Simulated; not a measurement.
# The substitutional impurity Pt_C in C (Fd-3m) at charge −1

How does the lattice of C (Fd-3m) respond to Pt_C at charge −1, and which states lie at the filling edge? The model is a cell of 128 host atoms with 1 C taken out and 1 Pt put in.

Program: an electronic-structure code. Level of theory: plane-wave PAW DFT, PBEsol; relaxation and single points of a defect supercell at fixed charge in a uniform background. Results are calculated unless marked as measured.

### 1. The structure

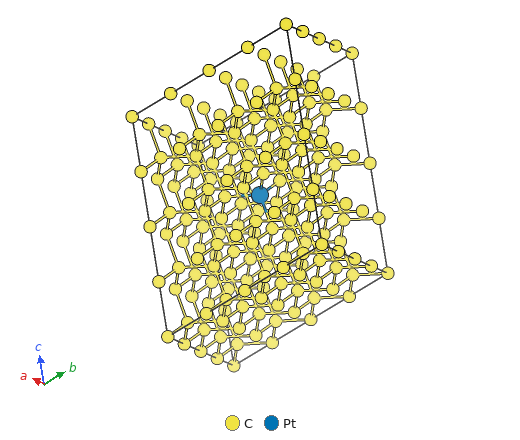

Start, viewed slightly off an axis; carbon yellow, platinum blue. Bonds to atoms that aren't drawn are left out. Some periodic images of atoms are drawn too.

The cell holds 128 atoms: 127 C and 1 Pt. Cell: a = 10.052 Å, b = 10.052 Å, c = 10.052 Å, α = 60.0°, β = 60.0°, γ = 60.0°. It derives from C (space group Fd-3m). Nearest the centre at fractional (0.500, 0.500, 0.500): Pt85 at 0.00 Å, C86 at 1.54 Å, C54 at 1.54 Å, C78 at 1.54 Å, C84 at 1.54 Å, C53 at 2.51 Å, C55 at 2.51 Å, C83 at 2.51 Å. The cell carries charge −1.

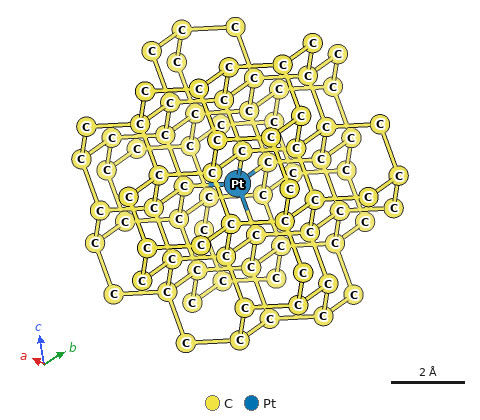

The atoms within 5 Å of the centre.

The host's dielectric constants go in as inputs: 5.87 for the electrons alone, 5.87 with the ions, from a response run on this crystal (DFPT, PBEsol) at that run's own cell.

The cell's shortest repeat is 10.1 Å.

The run is spin-polarised, with the moment locked to 1 μB.

### 2. Geometry, PBEsol

Each atom starts 0.05 Å or so off its site in a random direction: a symmetric start keeps its symmetry, and would miss off-centre moves and Jahn–Teller distortions. Forces are taken at one point at (¼, ¼, ¼). The cell holds 1 electron more than the neutral one, with a uniform background that keeps it neutral on the whole. The electron count is odd, so at least one spin is unpaired; this run locks the moment at 1 μB.

qm1_M1.relax/input.yaml

```yaml
crystal:
  lattice:
    - [0.0, 1.77688093, 1.77688093]
    - [1.77688093, 0.0, 1.77688093]
    - [1.77688093, 1.77688093, 0.0]
  atoms:
    - { symbol: C, position: [0.0, 0.0, 0.0] }
    - { symbol: C, position: [0.25, 0.25, 0.25] }
  supercell: [4, 4, 4]
  defects: [{ substitution: { at: 84, symbol: Pt } }]
total_charge: -1
basis:
  ecutwfc: 420
  xc_grid: 2
hamiltonian:
  xc: pbesol
  pseudopotentials: { kind: paw, paw: { folder: soft_1 }, xc_functional: pbe }
kpoints:
  mp_grid: { grid: [1, 1, 1], shift: [0.25, 0.25, 0.25] }
magnetization:
  spin_polarized: true
  initial_magnetization: 1
  spin_locking: { lock_magnetization: hard }
scf:
  occupations: { method: fixed }
  max_iter: 80
output:
  forces: true
  charged_corrections: { epsilon: 5.87, static_epsilon: 5.87 }
relax:
  f_tol: 0.02
  max_steps: 80
  random_displacement: { amplitude: 0.05, seed: 2571 }
checkpoint:
  write: "../qm1_M1.relax.run"
  compress: false
  write_wavefunctions: true
  write_every: 100000
```

Started as:

```console
dft run input.yaml --threads 4 --pin off --max-ram 7536MiB --backend cpu --events-out ev --progress --plain --runs-dir out
```

Numbers of over 12 decimals in the logs are rounded to 6 here.

The program printed:

```text
[... repeated set-up lines and file paths are left out, and long positions are rounded to six places ...]
Engine: dft, aarch64-unknown-linux-gnu
Pseudopotentials: kind: paw
Pseudopotential: C, paw, valence charge 4, recommended cutoff 420 eV (normal), soft_1/C.paw
Pseudopotential: Pt, paw, valence charge 18, recommended cutoff 420 eV (normal), soft_1/Pt.paw
Functional definition: PBEsol
  exchange = pbesol_x
  correlation = pbesol_c
Crystal: 128 atoms, lattice volume = 718.100 Å³
Basis set: ecut = 420 eV, 14163 PW (Γ), exchange–correlation on 144×144×144 points (8 copies of the dense FFT grid, shifted against one another)
Bands: 392, of which v1, the nominal top of the filled ones, is band 264 counted from 1 (263 counted from 0)
Symmetry: 1 space group operations
k-points: 1
Non-local potential: C, projectors of the file, l = 0: 2, l = 1: 2, l = 2: 1
Non-local potential: Pt, projectors of the file, l = 0: 3, l = 1: 2, l = 2: 2, l = 3: 1
PAW form: soft (Blöchl's): semilocal exchange-correlation on the pseudo side does not see the compensation charge
PAW frozen core: C, regenerated for the run's functional, and the local potential with it (the file was generated under x = pbe(κ = 0.804, μ = 0.219515), c = pbe(β = 0.066725))
PAW frozen core: Pt, regenerated for the run's functional, and the local potential with it (the file was generated under x = pbe(κ = 0.804, μ = 0.219515), c = pbe(β = 0.066725))
PAW one-centre angular grid: C, 110 points (default); XC on 64 Gauss nodes
PAW one-centre angular grid: Pt, 590 points (default); XC on 64 Gauss nodes
Initial density: superposition of atomic densities (chi_scale 0.1, normalization cell)
Starting moments: Σ|m| = 1 μB on 128 of 128 sites
Initial wavefunctions: pseudopotential atomic-orbital guess
Functional: x = pbesol(κ = 0.804, μ = 0.123457), c = pbesol(β = 0.046)
SCF iter   1: F=—  HF=-43698.786613 eV  |F-HF|=—  |Δ(HF+E_count)|=         —  Δρ=7.29e-2 (↑7.23e-2 ↓7.29e-2)  dr2=1.12e2  dr2_m=2.86e-2  M=1.000 μB ∫|m|=1.000 μB  β_m=0.30  ethr=3.10e-3  ⟨swp⟩=4.0  Hψ=2646  notcnv=0  defer=242
preconditioner: auto → Resta (q_TF=auto, 2.591 Å⁻¹)  ε∞=4.4  [insulator: Δε(μ)=0.149 eV  Ē_g=17.172 eV  n_scr=180 (ndim 8)  ℏωp=31.6 eV  f_vac=0.000  ε∞_Penn≈4.4]
spin=Collinear: Resta preconditioning applied to the charge; magnetization (m = ρ↑ − ρ↓) channel mixes plain (no charge-response kernel on spin).
SCF iter   2: F=—  HF=-43678.192589 eV  |F-HF|=—  |Δ(HF+E_count)|=    2.06e1  Δρ=5.18e-2 (↑5.16e-2 ↓5.18e-2)  dr2=5.50e1  dr2_m=3.86e-2  M=1.000 μB ∫|m|=1.004 μB  β_m=0.64  ethr=3.10e-3  ⟨swp⟩=3.0  Hψ=1197  notcnv=0  defer=246
SCF iter   3: F=—  HF=-43658.042373 eV  |F-HF|=—  |Δ(HF+E_count)|=    2.02e1  Δρ=1.07e-2 (↑1.07e-2 ↓1.01e-2)  dr2=7.43e0  dr2_m=2.59e-2  M=1.000 μB ∫|m|=1.214 μB  β_m=0.58  ethr=3.10e-3  ⟨swp⟩=3.5  Hψ=1088  notcnv=0  defer=249
SCF iter   4: F=—  HF=-43657.155509 eV  |F-HF|=—  |Δ(HF+E_count)|=   8.87e-1  Δρ=3.51e-3 (↑3.08e-3 ↓3.51e-3)  dr2=2.04e-1  dr2_m=4.91e-3  M=1.000 μB ∫|m|=1.072 μB  β_m=0.64  ethr=1.41e-3  ⟨swp⟩=3.0  Hψ=915  notcnv=0  defer=246
SCF iter   5: F=—  HF=-43657.224596 eV  |F-HF|=—  |Δ(HF+E_count)|=   6.91e-2  Δρ=1.47e-3 (↑1.42e-3 ↓1.47e-3)  dr2=2.91e-2  dr2_m=8.65e-4  M=1.000 μB ∫|m|=1.082 μB  β_m=0.80  ethr=3.87e-5  ⟨swp⟩=3.0  Hψ=1098  notcnv=0  defer=253
SCF iter   6: F=—  HF=-43657.245823 eV  |F-HF|=—  |Δ(HF+E_count)|=   2.12e-2  Δρ=3.37e-4 (↑2.52e-4 ↓3.37e-4)  dr2=2.02e-3  dr2_m=8.76e-5  M=1.000 μB ∫|m|=1.095 μB  β_m=0.76  ethr=5.52e-6  ⟨swp⟩=3.0  Hψ=1012  notcnv=0  defer=253
SCF iter   7: F=—  HF=-43657.245345 eV  |F-HF|=—  |Δ(HF+E_count)|=   4.78e-4  Δρ=9.87e-5 (↑8.94e-5 ↓9.87e-5)  dr2=1.73e-4  dr2_m=1.59e-5  M=1.000 μB ∫|m|=1.099 μB  β_m=0.81  ethr=3.83e-7  ⟨swp⟩=2.5  Hψ=1195  notcnv=0  defer=253
SCF iter   8: F=—  HF=-43657.245381 eV  |F-HF|=—  |Δ(HF+E_count)|=   3.63e-5  Δρ=3.13e-5 (↑3.07e-5 ↓3.13e-5)  dr2=2.32e-5  dr2_m=1.48e-6  M=1.000 μB ∫|m|=1.101 μB  β_m=0.79  ethr=3.28e-8  ⟨swp⟩=3.0  Hψ=1074  notcnv=0  defer=253
SCF iter   9: F=—  HF=-43657.245382 eV  |F-HF|=—  |Δ(HF+E_count)|=   4.77e-7  Δρ=1.46e-5 (↑7.20e-6 ↓1.46e-5)  dr2=1.81e-6  dr2_m=5.02e-7  M=1.000 μB ∫|m|=1.102 μB  β_m=0.83  ethr=1.90e-9  ⟨swp⟩=4.0  Hψ=1849  notcnv=0
SCF iter  10: F=-43657.245382 eV  HF=-43657.245382 eV  |F-HF|=1.59e-8  |Δ(HF+E_count)|=   3.54e-7  Δρ=3.29e-6 (↑3.18e-6 ↓3.29e-6)  dr2=7.84e-8  dr2_m=4.82e-8  M=1.000 μB ∫|m|=1.102 μB  ethr=3.44e-10  ⟨swp⟩=3.5  Hψ=1535  notcnv=0
SCF 1 converged in 10 iterations: F = -43657.245382 eV  dr2 = 7.84e-8
  greatest PAW one-centre occupation: 1.007 electrons in one spin orbital (limit 2), on the Pt atom at site 84 (counted from 0), in its partial waves of l = 1
relax step   1: F+E_penalty+E_count = -43657.24538210 eV  Δ(F+E_penalty+E_count) = +0.000e0 eV  max|allowed force component| = 1.937e1 eV/Å  Δτ_max = 0.0000 Å  (10 SCF iters, dr2 threshold 1.00e-5 eV, accepted)
[... the SCF cycles and remarks between the steps are left out from here to the last step ...]
relax step   2: F+E_penalty+E_count = -43674.50131987 eV  Δ(F+E_penalty+E_count) = -1.726e1 eV  max|allowed force component| = 6.289e0 eV/Å  Δτ_max = 0.1997 Å  (10 SCF iters, dr2 threshold 1.00e-4 eV, accepted)
relax step   3: F+E_penalty+E_count = -43678.02855722 eV  Δ(F+E_penalty+E_count) = -3.527e0 eV  max|allowed force component| = 2.634e0 eV/Å  Δτ_max = 0.2000 Å  (7 SCF iters, dr2 threshold 1.00e-4 eV, accepted)
relax step   4: F+E_penalty+E_count = -43678.70075809 eV  Δ(F+E_penalty+E_count) = -6.722e-1 eV  max|allowed force component| = 1.102e0 eV/Å  Δτ_max = 0.0520 Å  (6 SCF iters, dr2 threshold 1.00e-4 eV, accepted)
relax step   5: F+E_penalty+E_count = -43678.68529857 eV  Δ(F+E_penalty+E_count) = +1.546e-2 eV  max|allowed force component| = 6.982e-1 eV/Å  Δτ_max = 0.1877 Å  (11 SCF iters, dr2 threshold 1.00e-4 eV, rejected (line search))
relax step   6: F+E_penalty+E_count = -43678.81472064 eV  Δ(F+E_penalty+E_count) = -1.140e-1 eV  max|allowed force component| = 5.246e-1 eV/Å  Δτ_max = 0.0916 Å  (10 SCF iters, accepted)
relax step   7: F+E_penalty+E_count = -43678.82642478 eV  Δ(F+E_penalty+E_count) = -1.170e-2 eV  max|allowed force component| = 1.263e-1 eV/Å  Δτ_max = 0.0185 Å  (7 SCF iters, dr2 threshold 4.81e-5 eV, accepted)
relax step   8: F+E_penalty+E_count = -43678.82796453 eV  Δ(F+E_penalty+E_count) = -1.540e-3 eV  max|allowed force component| = 6.819e-2 eV/Å  Δτ_max = 0.0065 Å  (8 SCF iters, dr2 threshold 9.98e-7 eV, accepted)
relax step   9: F+E_penalty+E_count = -43678.79025406 eV  Δ(F+E_penalty+E_count) = +3.771e-2 eV  max|allowed force component| = 5.681e-1 eV/Å  Δτ_max = 0.0399 Å  (11 SCF iters, rejected (line search))
relax step  10: F+E_penalty+E_count = -43678.82874411 eV  Δ(F+E_penalty+E_count) = -7.796e-4 eV  max|allowed force component| = 3.678e-2 eV/Å  Δτ_max = 0.0054 Å  (10 SCF iters, accepted)
relax step  11: F+E_penalty+E_count = -43678.82892978 eV  Δ(F+E_penalty+E_count) = -1.857e-4 eV  max|allowed force component| = 2.013e-2 eV/Å  Δτ_max = 0.0037 Å  (8 SCF iters, accepted)
relax step  12: F+E_penalty+E_count = -43678.82900910 eV  Δ(F+E_penalty+E_count) = -7.932e-5 eV  max|allowed force component| = 1.157e-2 eV/Å  Δτ_max = 0.0022 Å  (8 SCF iters, accepted)
SCF iter   1: F=—  HF=-43678.829788 eV  |F-HF|=—  |Δ(HF+E_count)|=         —  Δρ=8.79e-5 (↑8.79e-5 ↓8.67e-5)  dr2=1.76e-4  dr2_m=3.05e-6  M=1.000 μB ∫|m|=1.248 μB  β_m=0.30  ethr=4.25e-7  ⟨swp⟩=4.0  Hψ=1000  notcnv=0  defer=245
SCF iter   2: F=—  HF=-43678.829760 eV  |F-HF|=—  |Δ(HF+E_count)|=   2.79e-5  Δρ=4.95e-5 (↑4.95e-5 ↓4.94e-5)  dr2=3.90e-5  dr2_m=1.52e-6  M=1.000 μB ∫|m|=1.248 μB  β_m=0.43  ethr=3.34e-8  ⟨swp⟩=2.0  Hψ=905  notcnv=0  defer=242
SCF iter   3: F=—  HF=-43678.829037 eV  |F-HF|=—  |Δ(HF+E_count)|=   7.23e-4  Δρ=1.84e-5 (↑1.82e-5 ↓1.84e-5)  dr2=3.63e-6  dr2_m=3.59e-7  M=1.000 μB ∫|m|=1.248 μB  β_m=0.58  ethr=7.41e-9  ⟨swp⟩=2.0  Hψ=1066  notcnv=0  defer=242
SCF iter   4: F=—  HF=-43678.829036 eV  |F-HF|=—  |Δ(HF+E_count)|=   6.62e-7  Δρ=3.53e-6 (↑3.12e-6 ↓3.53e-6)  dr2=1.23e-7  dr2_m=3.14e-8  M=1.000 μB ∫|m|=1.247 μB  β_m=0.70  ethr=6.89e-10  ⟨swp⟩=2.0  Hψ=1069  notcnv=0  defer=242
iter 5 did not close the SCF: its close was put off for a magnetic moment that had not settled (scf_convergence_deferred on its scf_iter line)
SCF iter   5: F=-43678.829036 eV  HF=-43678.829036 eV  |F-HF|=8.73e-11  |Δ(HF+E_count)|=   1.89e-8  Δρ=1.22e-6 (↑1.22e-6 ↓9.47e-7)  dr2=9.07e-9  dr2_m=5.42e-9  M=1.000 μB ∫|m|=1.247 μB  β_m=0.78  ethr=1.90e-11  ⟨swp⟩=4.0  Hψ=1891  notcnv=0
iter 6 did not close the SCF: its close was put off for a magnetic moment that had not settled (scf_convergence_deferred on its scf_iter line)
SCF iter   6: F=-43678.829036 eV  HF=-43678.829036 eV  |F-HF|=4.80e-10  |Δ(HF+E_count)|=   6.10e-9  Δρ=4.87e-7 (↑4.87e-7 ↓4.81e-7)  dr2=1.97e-9  dr2_m=1.17e-9  M=1.000 μB ∫|m|=1.247 μB  β_m=0.86  ethr=1.72e-12  ⟨swp⟩=1.0  Hψ=1885  notcnv=0
SCF iter   7: F=-43678.829036 eV  HF=-43678.829036 eV  |F-HF|=4.00e-10  |Δ(HF+E_count)|=   1.62e-9  Δρ=2.65e-7 (↑2.49e-7 ↓2.65e-7)  dr2=7.83e-10  dr2_m=3.21e-10  M=1.000 μB ∫|m|=1.247 μB  ethr=1.00e-12  ⟨swp⟩=1.0  Hψ=1863  notcnv=0
SCF 13 converged in 7 iterations: F = -43678.829036 eV  dr2 = 7.83e-10
relax step  13: F+E_penalty+E_count = -43678.82903632 eV  Δ(F+E_penalty+E_count) = -2.723e-5 eV  max|allowed force component| = 5.504e-3 eV/Å  Δτ_max = 0.0013 Å  (7 SCF iters, accepted)
NSCF: frozen V_eff on 1 k-points
the band table was solved once a step of the walk had ended and its energy, with any forces and stress, was formed, with the checks that follow a solve (3585 applications of the Hamiltonian). They found nothing against the state; [...]
SCF converged after 7 iterations
Stability checked in part: among states of this total moment the steps that led to this state did not find it unstable. No probe was made; neither looks for a lower state of another moment (fixed_total_moment; see scf.lower_state_search)
Magnetization: 1.0000 μB (264.0000 up, 263.0000 down)
Absolute magnetization: 1.2534 μB (∫|ρ↑−ρ↓|, with the PAW one-centre terms)
Spin contamination: 0.0259 ħ² per cell (⟨S²⟩ above its minimum at these occupations)
Per-site moments (μB) at R_I (Å): [(-5.698378416285047e-5, 0.634489), (0.000428669, 0.633891), (-3.4727002583845187e-7, 0.633845), [... 125 left out ...]
Free energy (F): -43678.829036 eV
Harris-Foulkes:  -43678.829036 eV  (|F-HF|=4.00e-10)
Internal energy: -43678.829036 eV  (E = F + TS)
E sigma→0 (E₀):  -43678.829036 eV
Fermi energy:    17.128262 (↑ 17.128262, ↓ 16.861686) eV
--- Per-component energies (eV) ---
  E_band       = 2186.306734
  E_kinetic    = 12131.695045
  E_local      = -9382.730918  (includes V_loc(G=0)·N_el)
  E_nonlocal   = 3139.528944
  E_hartree    = 2701.148063
  E_xc         = -6288.553540
  E_vxc        = -7777.659618  (∫ρ·V_xc dr)
  E_paw        = -21558.934221  (= ΣΔE_a)
  E_vpaw       = -1326.828041  (= ΣTr[D̂ρ^β])
  E_aug_tail   = 0.003683  (compensation charges beyond the density's cutoff)
  E_ewald      = -24423.952886
  E_core_change = 2.966793  (= ΣΔE_core)
  E_smearing   = -0.000000  (= −TS)
  E_closure    = 0.000000  (closes the sum)
  E_deformation_potential = -22.245809  (in the stress; not in F)
  Σ components = -43678.829036   (vs F -43678.829036, Δ=0.00e0)
--- Forces (eV/Å), atoms counted from 1 ---
  atom   1  C     -0.00008302     0.00040562    -0.00020084
  atom   2  C     -0.00038132    -0.00009507    -0.00009325
  [... 50 atoms left out ...]
  atom  53  C     -0.00066164     0.00146095     0.00135114
  atom  54  C     -0.00089575     0.00007118     0.00390664
  atom  55  C     -0.00074738     0.00080444     0.00155131
  [... 5 atoms left out ...]
  atom  61  C     -0.00040704     0.00040891     0.00024510
  [... 16 atoms left out ...]
  atom  78  C     -0.00135064     0.00201125    -0.00014149
  atom  79  C     -0.00011139    -0.00049205     0.00097850
  [... 4 atoms left out ...]
  atom  84  C      0.00432341     0.00159668    -0.00420995
  atom  85  Pt     0.00148964    -0.00381642    -0.00084202
  atom  86  C     -0.00430168     0.00058422    -0.00550358
  atom  87  C      0.00088684    -0.00035372     0.00367635
  [... 41 atoms left out ...]
  max |Σ_I F_I| component: 6.00e-6 eV/Å
--- Charged-cell corrections in eV (Makov–Payne, q = -1.000 e, ε = 5.870) ---
  F (periodic)     = -43678.829036  (uncorrected; the corrections below are reported, never added to it)
  E_corr1          = +0.395605  (monopole, q²α_M/2εL)
  F Makov-Payne    = -43678.433431  (F + E_corr1; no measured alignment; for a localised charge, not one spread in a band: unchecked)
  no potential alignment in this run, which stands beside a crystal: run the host's input off dft write-host-input, and read the two finished runs by dft place-levels (neither reads a slab, a wire or a sheet, whose cell leaves a vacuum)
--- Band table (eV) ---
  k-point 0 ↑: bands = ["-83.7373", "-38.1964", "-38.1904", "-38.0072", [... 384 left out ...] "24.8242", "24.8244", "24.8548", "24.9055"]
  k-point 0 ↓: bands = ["-83.6190", "-38.1382", "-37.9955", "-37.8528", [... 384 left out ...] "24.8305", "24.8374", "24.8618", "24.9207"]
--- Relaxed structure (13 steps of the walk, 11 accepted, 0 SCFs on fresh bases) ---
  F+E_penalty+E_count = -43678.82903632 eV   max|allowed force component| = 5.504e-3 eV/Å
  atoms:
    - { symbol: C, position: [7.765370909592711e-5, -0.000601, -2.135356495575866e-5] }
    - { symbol: C, position: [0.062762, 0.062083, 0.062330] }
    [... 50 atoms left out ...]
    - { symbol: C, position: [0.244512, 0.501506, 0.499944] }
    - { symbol: C, position: [0.278853, 0.575109, 0.570092] }
    - { symbol: C, position: [0.245900, 0.501388, 0.751592] }
    [... 5 atoms left out ...]
    - { symbol: C, position: [0.243416, 0.754256, 0.500641] }
    [... 16 atoms left out ...]
    - { symbol: C, position: [0.575791, 0.278198, 0.570060] }
    - { symbol: C, position: [0.502066, 0.245234, 0.751580] }
    [... 4 atoms left out ...]
    - { symbol: C, position: [0.569826, 0.569108, 0.276779] }
    - { symbol: Pt, position: [0.507713, 0.507023, 0.500871] }
    - { symbol: C, position: [0.578256, 0.577619, 0.585680] }
    - { symbol: C, position: [0.501951, 0.501280, 0.758412] }
    [... 41 atoms left out ...]
```

Elapsed: 10 min, on 4 threads of Arm Neoverse V1, shared host; peak memory 3.4 GiB; 40 min of CPU time.

The steps of the relaxation:

| step | energy less that of the first step (eV) | largest force component (eV/Å) |
| --- | --- | --- |
| 1 | 0.0000 | 19.3698 |
| 2 | -17.2559 | 6.2895 |
| 3 | -20.7832 | 2.6342 |
| 4 | -21.4554 | 1.1017 |
| 5 | -21.4399 | 0.6982 |
| 6 | -21.5693 | 0.5246 |
| 7 | -21.5810 | 0.1263 |
| 8 | -21.5826 | 0.0682 |
| 9 | -21.5449 | 0.5681 |
| 10 | -21.5834 | 0.0368 |
| 11 | -21.5835 | 0.0201 |
| 12 | -21.5836 | 0.0116 |
| 13 | -21.5837 | 0.0055 |

Relaxation steps 5, 9 were tried and not accepted.

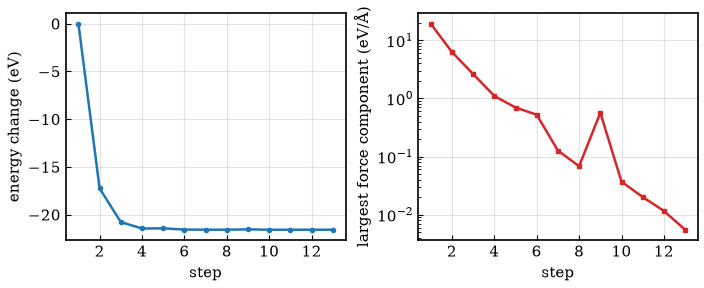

Energy and largest force along the relaxation.

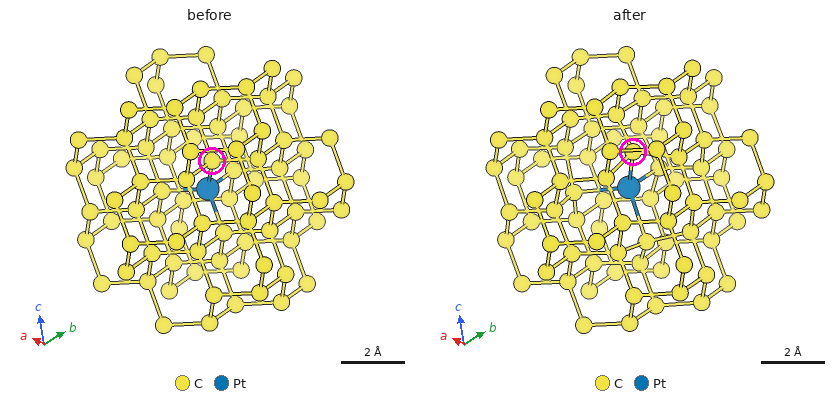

Before and after: the atoms that start within 5 Å of the centre. C86, which moves most, is ringed if it is among them.

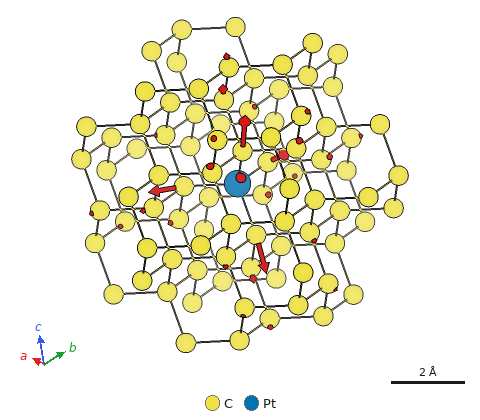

Displacements in the relaxation from the typed sites near the centre, exaggerated, the mean shift taken out; the longest in the cell stands for 0.45 Å.

The atoms that moved most (Å, from the sites as typed, ahead of the random displacement, the mean shift of all atoms taken out):

| atom | dx | dy | dz | length |
| --- | --- | --- | --- | --- |
| C86 | 0.275 | 0.274 | 0.220 | 0.447 |
| C84 | -0.204 | -0.204 | 0.100 | 0.306 |
| C54 | 0.146 | -0.187 | -0.148 | 0.280 |
| C78 | -0.187 | 0.146 | -0.148 | 0.280 |
| Pt85 | 0.059 | 0.059 | 0.106 | 0.134 |
| C87 | 0.071 | 0.071 | 0.024 | 0.104 |
| C83 | -0.061 | -0.061 | 0.003 | 0.087 |
| C93 | 0.060 | 0.032 | 0.038 | 0.078 |

The largest force component ends at 0.0055 eV/Å, within the tolerance of 0.02 eV/Å. The energy fell by 21.58 eV, counted from the randomly displaced start.

Neighbours of Pt85 at the end:

| atom | distance (Å) |
| --- | --- |
| C84 | 1.852 |
| C86 | 1.856 |
| C78 | 1.883 |
| C54 | 1.883 |
| C117 | 2.466 |
| C93 | 2.467 |
| C91 | 2.520 |
| C115 | 2.520 |
| C87 | 2.532 |
| C109 | 2.575 |
| C61 | 2.575 |
| C79 | 2.579 |
| C55 | 2.580 |

[end of part 1 of 2]

[Logs are printed without paths, hosts, clocks, repeated set-up lines and the standing remarks that a program may print on its own settings, such as how far it seeks lower states.]

[Hosts, paths, dates, database ids (printed as entryN), source tags and the programs' standing remarks are cut or masked in the printed files.]

[A defect's name tells the site on which it was built; relaxed atoms can leave that site.]

[For some hosts the program warned that the k-mesh of the response run may be too coarse for force constants and the static dielectric constant; such warnings are not shown here.]
